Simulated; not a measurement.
# CH5ClGaNO: reading failed and doubtful runs

3 inputs were typed for CH5ClGaNO. Each is run as it stands; the log then has to tell whether the result can be used.

The runs use an electronic-structure code, Gaussian basis; the settings change from run to run.

**1. The geometry**

The geometry comes from an earlier relaxation with PBE0-D4 in a triple-zeta def2 set; it is a stationary point, not always the lowest conformer.

SMILES `C[O][Ga]([NH2])[Cl]`, 10 atoms, charge 0, spin multiplicity 1.

Atoms are counted from 1 here; the program's logs count them from 0.

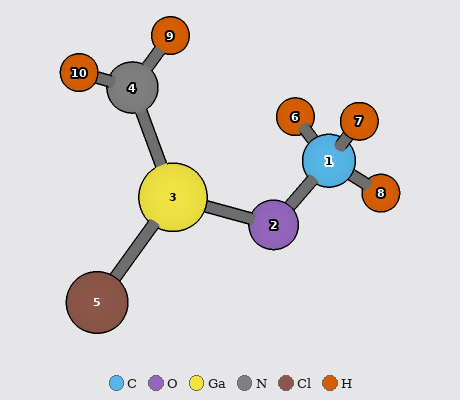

The geometry (carbon blue, oxygen purple, gallium yellow, nitrogen grey, chlorine brown, hydrogen orange); atoms are numbered from 1 in the order of the file.

**2. Try 1**

The input, in.yaml:

```yaml
crystal:
  periodic: [false, false, false]
  atoms:
    - {symbol: C, position_ang: [-0.371533, -1.570232, -3.451061]}
    - {symbol: O, position_ang: [-0.693120, -2.820330, -0.637679]}
    - {symbol: Ga, position_ang: [-0.180012, -0.699766, 2.595013]}
    - {symbol: N, position_ang: [0.630082, 3.182407, 2.532878]}
    - {symbol: Cl, position_ang: [-0.798961, -2.931865, 6.655549]}
    - {symbol: H, position_ang: [-1.662719, 0.452123, -3.728432]}
    - {symbol: H, position_ang: [1.933504, -1.065423, -3.963071]}
    - {symbol: H, position_ang: [-1.151534, -3.162112, -5.077246]}
    - {symbol: H, position_ang: [1.308013, 4.224524, 0.703416]}
    - {symbol: H, position_ang: [1.169099, 4.278034, 4.377453]}
basis:
  gaussian: {orbitals: cc-pVTZ-DK}
total_charge: 1
magnetization: {spin_polarized: true, initial_magnetization: 1}
hamiltonian: {xc: {name: revPBE0}, dispersion: d3bjatm}
scf: {lower_state_search: light}
output: {forces: true}
```

Run with:

```sh
dft run in.yaml --threads 4 --pin off --events-out ev --progress --plain --max-ram 10444MiB
```

Standard output:

```text
Functional definition: revPBE0
  name "revPBE0"
  cite "Zhang & Yang, Phys. Rev. Lett. 80, 890 (1998) doi:10.1103/PhysRevLett.80.890"
  cite "Adamo & Barone, J. Chem. Phys. 110, 6158 (1999) doi:10.1063/1.478522"
  cite "Perdew, Burke & Ernzerhof, Phys. Rev. Lett. 77, 3865 (1996) doi:10.1103/PhysRevLett.77.3865"
  parameter a = 0.25
  parameter kappa = 1.245
  parameter beta = 0.06672455060314922
  exchange = (1 - a)*pbe_x(kappa = kappa, mu = beta*pi^2/3) + a*exact_x
  correlation = pbe_c(beta = beta)
1539 factors; their error is unknown
mean field evaluation 1: about -69958.6245 eV, gradient 1.1e2 eV
mean field evaluation 2: about -68462.5097 eV, gradient 2.6e2 eV
mean field evaluation 4: about -69652.8295 eV, gradient 2.0e2 eV
mean field evaluation 8: about -70054.4361 eV, gradient 2.0e1 eV
mean field evaluation 16: about -70072.2920 eV, gradient 9.7e-2 eV
mean field evaluation 32: about -70072.6320 eV, gradient 1.1e-1 eV
mean field evaluation 64: about -70024.4348 eV, gradient 6.5e1 eV
Error: SIGTERM received: run cancelled behind 94 evaluations of the mean field
```

It took 91 s on 4 threads of Arm Neoverse V2, shared host.

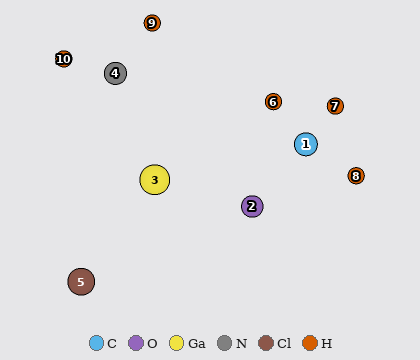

The geometry of this input.

What is wrong: Time ran out. The geometry is stretched to more than twice its size. The shortest distance is 2.21 Å (N4–H9), against 1.01 Å in the relaxed molecule. It also asks for charge 1 and multiplicity 2, another species or state than the molecule above. Fix: use the relaxed coordinates, and set charge and spin to those of the species named.

**3. Try 2**

The input, in.yaml:

```yaml
crystal:
  periodic: [false, false, false]
  atoms:
    - {symbol: C, position_ang: [-0.233773, -0.699426, -1.630360]}
    - {symbol: O, position_ang: [-0.298987, -1.221658, -0.454350]}
    - {symbol: Ga, position_ang: [-0.102297, -0.260031, 0.955256]}
    - {symbol: N, position_ang: [0.434223, 1.480651, 1.147166]}
    - {symbol: Cl, position_ang: [-0.360817, -1.335926, 3.036660]}
    - {symbol: H, position_ang: [-0.733534, 0.297856, -1.756776]}
    - {symbol: H, position_ang: [0.845234, -0.408922, -1.881934]}
    - {symbol: H, position_ang: [-0.400591, -1.493023, -2.278225]}
    - {symbol: H, position_ang: [0.655597, 2.020873, 0.287551]}
    - {symbol: H, position_ang: [0.326779, 2.006322, 2.032036]}
basis:
  gaussian: {orbitals: def2-TZVPP, point_charges: [{charge: 2.00, position_ang: [5.087, -0.386, 0.737]}]}
total_charge: 1
magnetization: {spin_polarized: true, initial_magnetization: 1}
hamiltonian: {xc: {name: SPW92}}
relax: {f_tol: 0.001, max_steps: 1}
output: {forces: true}
```

The command is unchanged.

Standard output:

```text
Functional definition: SPW92
  name "SPW92"
  cite "Dirac, Proc. Camb. Phil. Soc. 26, 376 (1930) doi:10.1017/S0305004100016108"
  cite "Slater, Phys. Rev. 81, 385 (1951) doi:10.1103/PhysRev.81.385"
  cite "Perdew & Wang, Phys. Rev. B 45, 13244 (1992) doi:10.1103/PhysRevB.45.13244"
  exchange = slater_x
  correlation = pw_c
1443 factors; their error is unknown
mean field evaluation 1: about -69348.6984 eV, gradient 9.8e1 eV
mean field evaluation 2: about -69056.3377 eV, gradient 2.2e2 eV
mean field evaluation 4: about -69366.4793 eV, gradient 6.5e1 eV
mean field evaluation 8: about -69383.2943 eV, gradient 1.7e1 eV
mean field evaluation 16: about -69385.4925 eV, gradient 4.6e0 eV
mean field evaluation 32: about -69385.6695 eV, gradient 1.6e-4 eV
mean field evaluation 64: about -69385.6293 eV, gradient 1.8e-1 eV
mean field -69385.66950100 eV, -2549.8763228659 hartree, gradient 3.0e-6 eV, S^2 0.752244; 6 other end points of the search recorded, 0 dependent functions left out
the calculation of the forces begins
reference -69385.66954140 eV, -2549.8763243504 hartree; 37, 36 occupied and 216, 217 virtual orbitals, 1443 factors
relax step   1: F+E_penalty+E_count = -69385.66950100 eV  Δ(F+E_penalty+E_count) = +0.000e0 eV  max|allowed force component| = 4.516e0 eV/Å  Δτ_max = 0.0000 Å  (343 SCF iters, accepted)
Error: geometry relaxation did not converge after 1 steps: max|allowed force component| = 4.52e0 eV/Å (threshold 1.0e-3). Raise `relax.max_steps` over both its present limit and 1, loosen `relax.f_tol`, or start from a geometry closer to equilibrium. Where this run's directory can be resumed (`checkpoint.write`), a resume goes on for up to `relax.max_steps` more
```

Wall time 13 s (4 threads of Arm Neoverse V2, shared host); peak memory 0.86 GiB.

**Diagnosis.** It stopped unconverged. The relaxation is allowed too few steps for its threshold. The start was also shaken off the relaxed geometry, so there is far to go. It also asks for charge 1 and multiplicity 2, another species or state than the molecule above. To mend it, raise relax.max_steps, and remove the point charge, and set charge and spin to those of the species named.

**4. Try 3**

The input, in.yaml:

```yaml
crystal:
  periodic: [false, false, false]
  atoms:
    - {symbol: C, position_ang: [-0.168879, -0.713742, -1.568664]}
    - {symbol: O, position_ang: [-0.315054, -1.281968, -0.289854]}
    - {symbol: Ga, position_ang: [-0.081823, -0.318075, 1.179552]}
    - {symbol: N, position_ang: [0.286401, 1.446549, 1.151308]}
    - {symbol: Cl, position_ang: [-0.363164, -1.332666, 3.025250]}
    - {symbol: H, position_ang: [-0.755781, 0.205510, -1.694742]}
    - {symbol: H, position_ang: [0.878865, -0.484283, -1.801396]}
    - {symbol: H, position_ang: [-0.523424, -1.437324, -2.307839]}
    - {symbol: H, position_ang: [0.594551, 1.920238, 0.319735]}
    - {symbol: H, position_ang: [0.531409, 1.944561, 1.989751]}
basis:
  gaussian: {orbitals: STO-3G}
hamiltonian: {xc: {name: HF}}
correlation: {method: mp2, frozen_orbitals: {C: 9}}
scf: {lower_state_search: full}
output: {forces: true}
```

The command is unchanged.

Standard output:

```text
Functional definition: HF
  name "HF"
  cite "Fock, Z. Phys. 61, 126 (1930) doi:10.1007/BF01340294"
  parent pbe
  exchange = exact_x
  correlation = 0
Error: "frozen_orbitals" has no count for O
```

Run time: 0.05 s. Hardware: 4 threads of Arm Neoverse V2, shared host.

Diagnosis: The program refused the input. Frozen orbitals are typed for one element alone, and the program wants a count for each. Cure: leave frozen_orbitals out, or give every element a count that its core really has.

**5. Summary**

```tsv
try	level	ended	cause	time
1	revPBE0/cc-pVTZ-DK	timeout	the geometry is stretched to more than twice its size	91 s
2	SPW92/def2-TZVPP	not converged	the relaxation is allowed too few steps for its threshold	13 s
3	MP2/STO-3G	refused	frozen orbitals are typed for one element alone, and the program wants a count for each	0.05 s
```

In words: 1 timeout, 1 not converged, 1 refused. A refusal costs next to no computing time.
